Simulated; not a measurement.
# Ca_Al (+1) in a 54-atom cell of AlN (F-43m)

Aim: the structure, spin and electronic states of Ca_Al in AlN (F-43m) with charge +1. The model is a cell of 54 host atoms with 1 Al taken out and 1 Ca put in.

Program: an electronic-structure code. Level of theory: plane-wave PAW DFT, r2SCAN; relaxation and single points of a defect supercell at fixed charge in a uniform background. Results are calculated unless marked as measured.

### Step 1. The starting structure

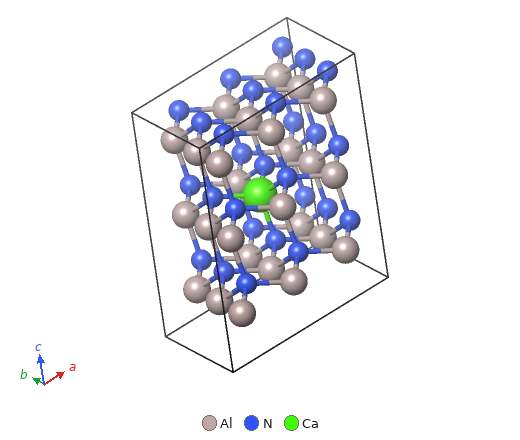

The cell as given, slightly off an axis (aluminium light grey, nitrogen blue, calcium green).

The cell holds 54 atoms: 26 Al, 27 N and 1 Ca. Cell: a = 9.269 Å, b = 9.269 Å, c = 9.269 Å, α = 60.0°, β = 60.0°, γ = 60.0°. It derives from AlN (space group F-43m). Nearest the centre at fractional (0.333, 0.667, 0.667): Ca35 at 0.00 Å, N34 at 1.89 Å, N30 at 1.89 Å, N18 at 1.89 Å, N36 at 1.89 Å, Al23 at 3.09 Å, Al31 at 3.09 Å, Al5 at 3.09 Å. The cell carries charge +1.

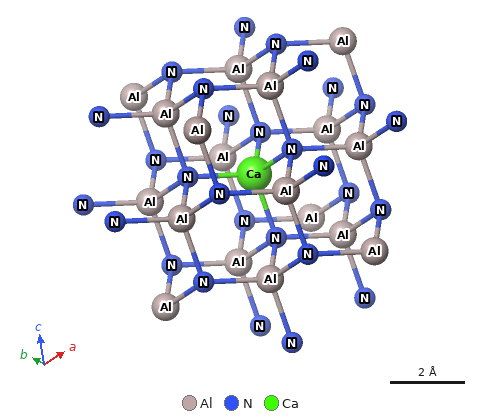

The atoms within 5 Å of the centre.

Coordinates:

```xyz
54
Lattice="0.0000 6.5542 6.5542 6.5542 0.0000 6.5542 6.5542 6.5542 0.0000" Properties=species:S:1:pos:R:3 pbc="T T T"
Al    0.0000    0.0000    0.0000
N     1.0924    1.0924    1.0924
Al    2.1847    2.1847    0.0000
N     3.2771    3.2771    1.0924
Al    4.3695    4.3695    0.0000
N     5.4618    5.4618    1.0924
Al    2.1847    0.0000    2.1847
N     3.2771    1.0924    3.2771
Al    4.3695    2.1847    2.1847
N     5.4618    3.2771    3.2771
Al    6.5542    4.3695    2.1847
N     7.6466    5.4618    3.2771
Al    4.3695    0.0000    4.3695
N     5.4618    1.0924    5.4618
Al    6.5542    2.1847    4.3695
N     7.6466    3.2771    5.4618
Al    8.7389    4.3695    4.3695
N     9.8313    5.4618    5.4618
Al    0.0000    2.1847    2.1847
N     1.0924    3.2771    3.2771
Al    2.1847    4.3695    2.1847
N     3.2771    5.4618    3.2771
Al    4.3695    6.5542    2.1847
N     5.4618    7.6466    3.2771
Al    2.1847    2.1847    4.3695
N     3.2771    3.2771    5.4618
Al    4.3695    4.3695    4.3695
N     5.4618    5.4618    5.4618
Al    6.5542    6.5542    4.3695
N     7.6466    7.6466    5.4618
Al    4.3695    2.1847    6.5542
N     5.4618    3.2771    7.6466
Al    6.5542    4.3695    6.5542
N     7.6466    5.4618    7.6466
Ca    8.7389    6.5542    6.5542
N     9.8313    7.6466    7.6466
Al    0.0000    4.3695    4.3695
N     1.0924    5.4618    5.4618
Al    2.1847    6.5542    4.3695
N     3.2771    7.6466    5.4618
Al    4.3695    8.7389    4.3695
N     5.4618    9.8313    5.4618
Al    2.1847    4.3695    6.5542
N     3.2771    5.4618    7.6466
Al    4.3695    6.5542    6.5542
N     5.4618    7.6466    7.6466
Al    6.5542    8.7389    6.5542
N     7.6466    9.8313    7.6466
Al    4.3695    4.3695    8.7389
N     5.4618    5.4618    9.8313
Al    6.5542    6.5542    8.7389
N     7.6466    7.6466    9.8313
Al    8.7389    8.7389    8.7389
N     9.8313    9.8313    9.8313
```

The host's dielectric constants go in as inputs: 4.64 for the electrons alone, 8.51 with the ions, computed on the host (DFPT, PBEsol, on the r2SCAN cell), and a cell off the functional's own equilibrium shifts the ionic part.

The cell's shortest repeat is 9.3 Å.

The total moment is held at 2 μB.

### Step 2. Relaxation, r2SCAN

Each atom starts 0.05 Å or so off its site in a random direction: a symmetric start keeps its symmetry, and would miss off-centre moves and Jahn–Teller distortions. Forces are taken at one point at (¼, ¼, ¼). The cell holds 1 electron fewer than the neutral one, with a uniform background that keeps it neutral on the whole. The moment is locked at 2 μB to get this spin state; other moments, where tried, are runs of their own.

qp1_M2.relax/input.yaml

```yaml
crystal:
  lattice:
    - [0.0, 2.18472995, 2.18472995]
    - [2.18472995, 0.0, 2.18472995]
    - [2.18472995, 2.18472995, 0.0]
  atoms:
    - { symbol: Al, position: [0.0, 0.0, 0.0] }
    - { symbol: "N", position: [0.25, 0.25, 0.25] }
  supercell: [3, 3, 3]
  defects: [{ substitution: { at: 34, symbol: Ca } }]
total_charge: 1
basis:
  ecutwfc: 500
  xc_grid: 2
hamiltonian:
  xc: r2scan
  pseudopotentials: { kind: paw, paw: { folder: soft_1 } }
kpoints:
  mp_grid: { grid: [1, 1, 1], shift: [0.25, 0.25, 0.25] }
magnetization:
  spin_polarized: true
  initial_magnetization: 2
  spin_locking: { lock_magnetization: hard }
scf:
  occupations: { method: fixed }
  max_iter: 80
output:
  forces: true
  charged_corrections: { epsilon: 4.64, static_epsilon: 8.51 }
relax:
  f_tol: 0.02
  max_steps: 80
  random_displacement: { amplitude: 0.05, seed: 3036 }
checkpoint:
  write: "../qp1_M2.relax.run"
  compress: false
  write_wavefunctions: true
  write_every: 100000
```

On the command line:

```
$ dft run input.yaml --threads 4 --pin off --max-ram 7536MiB --backend cpu --events-out ev --progress --plain --runs-dir out
```

Numbers of over 12 decimals in the logs are rounded to 6 here.

Log:

```text
[... repeated set-up lines and file paths are left out, and long positions are rounded to six places ...]
Warning: This run holds its total moment fixed (magnetization.spin_locking.lock_magnetization: hard) and mixes its density by anderson or broyden (scf.mixing.algorithm, typed or taken by auto). [...]
Engine: dft, aarch64-unknown-linux-gnu
Pseudopotentials: kind: paw
Pseudopotential: Al, paw, valence charge 3, recommended cutoff 500 eV (meta_gga), soft_1/Al.paw
Pseudopotential: N, paw, valence charge 5, recommended cutoff 500 eV (meta_gga), soft_1/N.paw
Pseudopotential: Ca, paw, valence charge 10, recommended cutoff 500 eV (meta_gga), soft_1/Ca.paw
Functional definition: r2SCAN
  parameter k0 = 0.174
  parameter k1 = 0.065
  parameter a1 = 4.9479
  exchange = r2scan_x(k0 = k0, k1 = k1, a1 = a1)
  correlation = r2scan_c
Crystal: 54 atoms, lattice volume = 563.102 Å³
Basis set: ecut = 500 eV, 14331 PW (Γ), exchange–correlation on 144×144×144 points (8 copies of the dense FFT grid, shifted against one another)
Bands: 166, of which v1, the nominal top of the filled ones, is band 111 counted from 1 (110 counted from 0)
Symmetry: 1 space group operations
k-points: 1
Non-local potential: Al, projectors of the file, l = 0: 2, l = 1: 2, l = 2: 1
Non-local potential: N, projectors of the file, l = 0: 2, l = 1: 2, l = 2: 1
Non-local potential: Ca, projectors of the file, l = 0: 3, l = 1: 2, l = 2: 2
PAW form: soft (Blöchl's): semilocal exchange-correlation on the pseudo side does not see the compensation charge
PAW frozen core: Al, regenerated for the run's functional (the file was generated under x = pbe(κ = 0.804, μ = 0.219515), c = pbe(β = 0.066725))
PAW frozen core: N, regenerated for the run's functional (the file was generated under x = pbe(κ = 0.804, μ = 0.219515), c = pbe(β = 0.066725))
PAW frozen core: Ca, regenerated for the run's functional (the file was generated under x = pbe(κ = 0.804, μ = 0.219515), c = pbe(β = 0.066725))
PAW one-centre angular grid: Al, 302 points (default); XC on 160 Gauss nodes
PAW one-centre angular grid: N, 302 points (default); XC on 160 Gauss nodes
PAW one-centre angular grid: Ca, 302 points (default); XC on 160 Gauss nodes
Initial density: superposition of atomic densities (chi_scale 0.1, normalization cell, long waves kept (reshape's long-wave potential 0.21 eV rms))
Starting moments: Σ|m| = 2 μB on 54 of 54 sites
Initial wavefunctions: pseudopotential atomic-orbital guess
Functional: x = r2scan, c = r2scan; τ floored in thin density (d = 2e-4 eV/Å³)
SCF iter   1: F=—  HF=-26382.117019 eV  |F-HF|=—  |Δ(HF+E_count)|=         —  Δρ=7.09e-2 (↑7.09e-2 ↓6.82e-2)  dr2=1.56e2  dr2_τ=3.74e0  dr2_m=1.38e-1  M=2.000 μB ∫|m|=2.012 μB  β_m=1.20  ethr=3.10e-3  ⟨swp⟩=10.0  Hψ=1168  notcnv=0  defer=106
preconditioner: auto → Resta (q_TF=auto, 2.336 Å⁻¹)  ε∞=3.4  [insulator: Δε(μ)=0.191 eV  Ē_g=14.912 eV  n_scr=112 (ndim 8)  ℏωp=22.9 eV  f_vac=0.000  ε∞_Penn≈3.4]
spin=Collinear: Resta preconditioning applied to the charge; magnetization (m = ρ↑ − ρ↓) channel mixes plain (no charge-response kernel on spin).
SCF iter   2: F=—  HF=-26350.489614 eV  |F-HF|=—  |Δ(HF+E_count)|=    3.16e1  Δρ=3.74e-2 (↑3.74e-2 ↓3.70e-2)  dr2=4.86e1  dr2_τ=2.81e-1  dr2_m=3.14e-2  M=2.000 μB ∫|m|=2.265 μB  β_m=1.20  ethr=3.10e-3  ⟨swp⟩=5.5  Hψ=790  notcnv=0  defer=105  κ⁻¹=1.0e0(r=1)
SCF iter   3: F=—  HF=-26343.508816 eV  |F-HF|=—  |Δ(HF+E_count)|=    6.98e0  Δρ=2.85e-2 (↑1.81e-2 ↓2.85e-2)  dr2=8.10e0  dr2_τ=1.58e-1  dr2_m=6.60e-1  M=2.000 μB ∫|m|=2.581 μB  β_m=1.20  ethr=3.10e-3  ⟨swp⟩=3.5  Hψ=590  notcnv=0  defer=105  κ⁻¹=1.2e-1(r=2)
SCF iter   4: F=—  HF=-26343.844050 eV  |F-HF|=—  |Δ(HF+E_count)|=   3.35e-1  Δρ=1.80e-2 (↑1.51e-2 ↓1.80e-2)  dr2=4.44e0  dr2_τ=4.31e-2  dr2_m=6.13e-2  M=2.000 μB ∫|m|=2.381 μB  β_m=1.20  ethr=3.10e-3  ⟨swp⟩=2.0  Hψ=441  notcnv=0  defer=102  κ⁻¹=1.1e-2(r=3)
SCF iter   5: F=—  HF=-26343.951401 eV  |F-HF|=—  |Δ(HF+E_count)|=   1.07e-1  Δρ=8.53e-3 (↑7.80e-3 ↓8.53e-3)  dr2=8.20e-1  dr2_τ=1.73e-2  dr2_m=2.75e-2  M=2.000 μB ∫|m|=2.275 μB  β_m=1.20  ethr=2.00e-3  ⟨swp⟩=2.5  Hψ=389  notcnv=0  defer=105  κ⁻¹=3.0e-3(r=4)
SCF iter   6: F=—  HF=-26344.068396 eV  |F-HF|=—  |Δ(HF+E_count)|=   1.17e-1  Δρ=6.32e-3 (↑4.44e-3 ↓6.32e-3)  dr2=4.66e-1  dr2_τ=5.92e-3  dr2_m=2.38e-2  M=2.000 μB ∫|m|=2.256 μB  β_m=1.20  ethr=3.69e-4  ⟨swp⟩=2.0  Hψ=434  notcnv=0  defer=106  κ⁻¹=1.4e-3(r=5)
SCF iter   7: F=—  HF=-26344.071824 eV  |F-HF|=—  |Δ(HF+E_count)|=   3.43e-3  Δρ=3.49e-3 (↑2.70e-3 ↓3.49e-3)  dr2=1.20e-1  dr2_τ=3.86e-3  dr2_m=1.48e-2  M=2.000 μB ∫|m|=2.237 μB  β_m=1.20  ethr=2.10e-4  ⟨swp⟩=2.5  Hψ=458  notcnv=0  defer=106  κ⁻¹=1.1e-3(r=6)
SCF iter   8: F=—  HF=-26344.103458 eV  |F-HF|=—  |Δ(HF+E_count)|=   3.16e-2  Δρ=3.58e-3 (↑1.36e-3 ↓3.58e-3)  dr2=1.22e-1  dr2_τ=2.46e-3  dr2_m=1.54e-2  M=2.000 μB ∫|m|=2.245 μB  β_m=1.20  ethr=5.41e-5  ⟨swp⟩=2.0  Hψ=514  notcnv=0  defer=106  κ⁻¹=3.5e-4(r=7)
SCF iter   9: F=—  HF=-26344.105093 eV  |F-HF|=—  |Δ(HF+E_count)|=   1.63e-3  Δρ=1.30e-3 (↑7.16e-4 ↓1.30e-3)  dr2=1.82e-2  dr2_τ=3.31e-4  dr2_m=1.87e-3  M=2.000 μB ∫|m|=2.245 μB  β_m=1.20  ethr=5.41e-5  ⟨swp⟩=2.5  Hψ=429  notcnv=0  defer=106  κ⁻¹=8.5e-5(r=8)
SCF iter  10: F=—  HF=-26344.106578 eV  |F-HF|=—  |Δ(HF+E_count)|=   1.49e-3  Δρ=5.65e-4 (↑4.11e-4 ↓5.65e-4)  dr2=3.62e-3  dr2_τ=7.67e-5  dr2_m=2.88e-4  M=2.000 μB ∫|m|=2.244 μB  β_m=1.20  ethr=8.18e-6  ⟨swp⟩=2.5  Hψ=429  notcnv=0  defer=106  κ⁻¹=2.8e-5(r=8)
SCF iter  11: F=—  HF=-26344.106755 eV  |F-HF|=—  |Δ(HF+E_count)|=   1.77e-4  Δρ=3.68e-4 (↑2.66e-4 ↓3.68e-4)  dr2=1.47e-3  dr2_τ=2.30e-5  dr2_m=7.26e-5  M=2.000 μB ∫|m|=2.245 μB  β_m=1.20  ethr=1.63e-6  ⟨swp⟩=2.0  Hψ=554  notcnv=0  defer=106  κ⁻¹=9.3e-5(r=8)
SCF iter  12: F=—  HF=-26344.106931 eV  |F-HF|=—  |Δ(HF+E_count)|=   1.76e-4  Δρ=3.59e-4 (↑1.75e-4 ↓3.59e-4)  dr2=1.20e-3  dr2_τ=2.41e-5  dr2_m=1.49e-4  M=2.000 μB ∫|m|=2.245 μB  β_m=1.20  ethr=6.62e-7  ⟨swp⟩=2.0  Hψ=453  notcnv=0  defer=106  κ⁻¹=3.9e-5(r=8)
SCF iter  13: F=—  HF=-26344.107039 eV  |F-HF|=—  |Δ(HF+E_count)|=   1.08e-4  Δρ=2.17e-4 (↑8.94e-5 ↓2.17e-4)  dr2=4.04e-4  dr2_τ=9.18e-6  dr2_m=5.82e-5  M=2.000 μB ∫|m|=2.245 μB  β_m=1.20  ethr=5.40e-7  ⟨swp⟩=2.0  Hψ=421  notcnv=0  defer=106  κ⁻¹=2.6e-4(r=8)
SCF iter  14: F=—  HF=-26344.107063 eV  |F-HF|=—  |Δ(HF+E_count)|=   2.39e-5  Δρ=1.24e-4 (↑5.47e-5 ↓1.24e-4)  dr2=1.51e-4  dr2_τ=2.97e-6  dr2_m=1.76e-5  M=2.000 μB ∫|m|=2.244 μB  β_m=1.20  ethr=1.82e-7  ⟨swp⟩=2.0  Hψ=449  notcnv=0  defer=106  κ⁻¹=5.5e-5(r=8)
[...]
SCF iter   4: F=—  HF=-26349.676182 eV  |F-HF|=—  |Δ(HF+E_count)|=   3.42e-5  Δρ=1.09e-4 (↑6.67e-5 ↓1.09e-4)  dr2=1.20e-4  dr2_τ=2.88e-6  dr2_m=1.27e-5  M=2.000 μB ∫|m|=2.284 μB  β_m=1.20  ethr=1.82e-7  ⟨swp⟩=2.0  Hψ=452  notcnv=0  defer=100  κ⁻¹=1.7e-2(r=3)
SCF iter   5: F=—  HF=-26349.676200 eV  |F-HF|=—  |Δ(HF+E_count)|=   1.77e-5  Δρ=6.25e-5 (↑4.79e-5 ↓6.25e-5)  dr2=5.88e-5  dr2_τ=6.43e-7  dr2_m=1.66e-6  M=2.000 μB ∫|m|=2.284 μB  β_m=1.20  ethr=5.40e-8  ⟨swp⟩=2.0  Hψ=420  notcnv=0  defer=100  κ⁻¹=4.8e-3(r=4)
SCF iter   6: F=—  HF=-26349.675945 eV  |F-HF|=—  |Δ(HF+E_count)|=   2.55e-4  Δρ=2.39e-5 (↑1.81e-5 ↓2.39e-5)  dr2=6.65e-6  dr2_τ=1.46e-7  dr2_m=6.00e-7  M=2.000 μB ∫|m|=2.284 μB  β_m=1.20  ethr=2.65e-8  ⟨swp⟩=2.0  Hψ=452  notcnv=0  defer=100  κ⁻¹=7.6e-4(r=5)
SCF iter   7: F=—  HF=-26349.675946 eV  |F-HF|=—  |Δ(HF+E_count)|=   9.96e-7  Δρ=1.18e-5 (↑1.09e-5 ↓1.18e-5)  dr2=1.90e-6  dr2_τ=3.50e-8  dr2_m=7.29e-8  M=2.000 μB ∫|m|=2.284 μB  β_m=1.20  ethr=3.00e-9  ⟨swp⟩=2.0  Hψ=446  notcnv=0  defer=100  κ⁻¹=4.2e-4(r=6)
SCF iter   8: F=—  HF=-26349.675947 eV  |F-HF|=—  |Δ(HF+E_count)|=   3.54e-7  Δρ=4.87e-6 (↑4.38e-6 ↓4.87e-6)  dr2=2.59e-7  dr2_τ=4.51e-9  dr2_m=2.74e-9  M=2.000 μB ∫|m|=2.284 μB  β_m=1.20  ethr=8.57e-10  ⟨swp⟩=2.0  Hψ=453  notcnv=0  defer=100  κ⁻¹=5.5e-5(r=7)
SCF iter   9: F=-26349.675947 eV  HF=-26349.675947 eV  |F-HF|=7.94e-9  |Δ(HF+E_count)|=   1.03e-7  Δρ=2.03e-6 (↑1.57e-6 ↓2.03e-6)  dr2=4.09e-8  dr2_τ=7.77e-10  dr2_m=1.93e-9  M=2.000 μB ∫|m|=2.284 μB  ethr=4.50e-11  ⟨swp⟩=3.0  Hψ=784  notcnv=0
SCF 8 converged in 9 iterations: F = -26349.675947 eV  dr2 = 4.09e-8
relax step   8: F+E_penalty+E_count = -26349.67594693 eV  Δ(F+E_penalty+E_count) = -3.926e-4 eV  max|allowed force component| = 9.684e-3 eV/Å  Δτ_max = 0.0087 Å  (9 SCF iters, accepted)
NSCF: frozen V_eff on 1 k-points
the band table was solved once a step of the walk had ended and its energy, with any forces and stress, was formed, with the checks that follow a solve (1922 applications of the Hamiltonian). They found nothing against the state; [...]
iter 1 solved again at ethr=1.84e-11 eV; its pass at ethr=3.10e-3 eV (dr2=4.09e-8 eV) is discarded
SCF iter   1: F=—  HF=-26349.675947 eV  |F-HF|=—  |Δ(HF+E_count)|=         —  Δρ=2.03e-6 (↑1.57e-6 ↓2.03e-6)  dr2=4.09e-8  dr2_τ=7.77e-10  dr2_m=1.93e-9  M=2.000 μB ∫|m|=2.284 μB  β_m=1.20  ethr=1.84e-11  ⟨swp⟩=1.0  Hψ=922  notcnv=0
SCF iter   2: F=-26349.675947 eV  HF=-26349.675947 eV  |F-HF|=6.98e-10  |Δ(HF+E_count)|=   1.00e-8  Δρ=1.51e-6 (↑1.23e-6 ↓1.51e-6)  dr2=2.93e-8  dr2_τ=2.94e-10  dr2_m=4.23e-10  M=2.000 μB ∫|m|=2.284 μB  ethr=1.84e-11  ⟨swp⟩=3.0  Hψ=646  notcnv=0
SCF 9 converged in 2 iterations: F = -26349.675947 eV  dr2 = 2.93e-8
NSCF: frozen V_eff on 1 k-points
the band table was solved once a step of the walk had ended and its energy, with any forces and stress, was formed, with the checks that follow a solve (1281 applications of the Hamiltonian). They found nothing against the state; [...]
SCF converged after 2 iterations
Stability not checked: this state was not tested for a lower state beside it, because the mixer in use, unlike msr1, does not test its closes by its own steps (another_mixer; see scf.mixing.algorithm and scf.lower_state_search)
Magnetization: 2.0000 μB (112.0000 up, 110.0000 down)
Absolute magnetization: 2.2918 μB (∫|ρ↑−ρ↓|, with the PAW one-centre terms)
Spin contamination: 0.0175 ħ² per cell (⟨S²⟩ above its minimum at these occupations)
Per-site moments (μB) at R_I (Å): [(-1.8861748820653594e-5, 0.779551), (-8.955268459206775e-5, 0.778365), (3.9185505129921606e-5, 0.778784), [... 51 left out ...]
Free energy (F): -26349.675947 eV
Harris-Foulkes:  -26349.675947 eV  (|F-HF|=6.98e-10)
Internal energy: -26349.675947 eV  (E = F + TS)
E sigma→0 (E₀):  -26349.675947 eV
Fermi energy:    7.314975 (↑ 7.119936, ↓ 7.314975) eV
--- Per-component energies (eV) ---
  E_band       = 210.052147
  E_kinetic    = 4494.421949
  E_local      = -6381.154985  (includes V_loc(G=0)·N_el)
  E_nonlocal   = 1260.721765
  E_hartree    = 2355.082181
  E_xc         = -2684.352564
  E_vxc        = -3319.658291  (∫ρ·V_xc dr)
  E_paw        = -16732.415209  (= ΣΔE_a)
  E_vpaw       = -732.700736  (= ΣTr[D̂ρ^β])
  E_aug_tail   = -0.000173  (compensation charges beyond the density's cutoff)
  E_vtau       = 178.258660  (kinetic-family band-sum trace: ∫τ·v_τ [+ j·A + Jᵃ·Aᵃ] dr)
  E_ewald      = -8659.397184
  E_core_change = -2.581726  (= ΣΔE_core)
  E_smearing   = -0.000000  (= −TS)
  E_closure    = 0.000000  (closes the sum)
  E_deformation_potential = 17.526189  (in the stress; not in F)
  Σ components = -26349.675947   (vs F -26349.675947, Δ=0.00e0)
--- Forces (eV/Å), atoms counted from 1 ---
  atom   1  Al    -0.00133752     0.00141816    -0.00309912
  atom   2  N      0.00179899    -0.00051845     0.00033367
  [... 2 atoms left out ...]
  atom   5  Al    -0.00188864    -0.00099968    -0.00047932
  [... 7 atoms left out ...]
  atom  13  Al    -0.00239221    -0.00224379    -0.00202028
  [... 4 atoms left out ...]
  atom  18  N     -0.00020329    -0.00398500     0.00008903
  [... 4 atoms left out ...]
  atom  23  Al    -0.00087089     0.00850399    -0.00594166
  [... 6 atoms left out ...]
  atom  30  N     -0.00243953    -0.00111846    -0.00047445
  atom  31  Al    -0.00727922    -0.00716594     0.00166190
  [... 2 atoms left out ...]
  atom  34  N      0.00103733     0.00023523    -0.00303433
  atom  35  Ca    -0.00941107    -0.01048715    -0.00382869
  atom  36  N      0.00464864     0.00439660     0.00126371
  [... 16 atoms left out ...]
  atom  53  Al     0.00695860    -0.00246602    -0.00381681
  [... 1 atom left out ...]
  max |Σ_I F_I| component: 4.13e-2 eV/Å
--- Charged-cell corrections in eV (Makov–Payne, q = +1.000 e, ε = 8.510) ---
  F (periodic)     = -26349.675947  (uncorrected; the corrections below are reported, never added to it)
  E_corr1          = +0.295917  (monopole, q²α_M/2εL)
  F Makov-Payne    = -26349.380030  (F + E_corr1; no measured alignment; for a localised charge, not one spread in a band: unchecked)
  no potential alignment in this run, which stands beside a crystal: run the host's input off dft write-host-input, and read the two finished runs by dft place-levels (neither reads a slab, a wire or a sheet, whose cell leaves a vacuum)
--- Band table (eV) ---
  k-point 0 ↑: bands = ["-32.4115", "-13.0340", "-13.0335", "-12.7833", [... 158 left out ...] "18.4241", "18.4453", "18.4455", "18.6369"]
  k-point 0 ↓: bands = ["-32.2958", "-12.8242", "-12.8238", "-12.7328", [... 158 left out ...] "18.4414", "18.4612", "18.4615", "18.7498"]
--- Relaxed structure (8 steps of the walk, 7 accepted, 0 SCFs on fresh bases) ---
  F+E_penalty+E_count = -26349.67594693 eV   max|allowed force component| = 9.684e-3 eV/Å
  atoms:
    - { symbol: Al, position: [0.000328, 0.001255, 0.000454] }
    - { symbol: N, position: [0.084344, 0.084704, 0.083943] }
    [... 2 atoms left out ...]
    - { symbol: Al, position: [-0.004370, 0.010190, 0.665945] }
    [... 7 atoms left out ...]
    - { symbol: Al, position: [-0.004355, 0.666673, 0.009501] }
    [... 4 atoms left out ...]
    - { symbol: N, position: [0.037089, 0.767222, 0.766547] }
    [... 4 atoms left out ...]
    - { symbol: Al, position: [0.334675, -0.001774, 0.667493] }
    [... 6 atoms left out ...]
    - { symbol: N, position: [0.433649, 0.370624, 0.766551] }
    - { symbol: Al, position: [0.334679, 0.668277, -0.002476] }
    [... 2 atoms left out ...]
    - { symbol: N, position: [0.433665, 0.767239, 0.369940] }
    - { symbol: Ca, position: [0.325939, 0.659472, 0.658867] }
    - { symbol: N, position: [0.422182, 0.755780, 0.755057] }
    [... 16 atoms left out ...]
    - { symbol: Al, position: [0.664624, 0.668257, 0.667507] }
    [... 1 atom left out ...]
```

It took 3.5 min on 4 threads of Arm Neoverse V1, shared host; peak memory 1.8 GiB; 14 min of CPU time.

(Part 1 of 2 ends here.)

[Logs are printed without paths, hosts, clocks, repeated set-up lines and the standing remarks that a program may print on its own settings, such as how far it seeks lower states.]

[Hosts, paths, dates, database ids (printed as entryN), source tags and the programs' standing remarks are cut or masked in the printed files.]

[A defect's name tells the site on which it was built; relaxed atoms can leave that site.]

[For some hosts the program warned that the k-mesh of the response run may be too coarse for force constants and the static dielectric constant; such warnings are not shown here.]
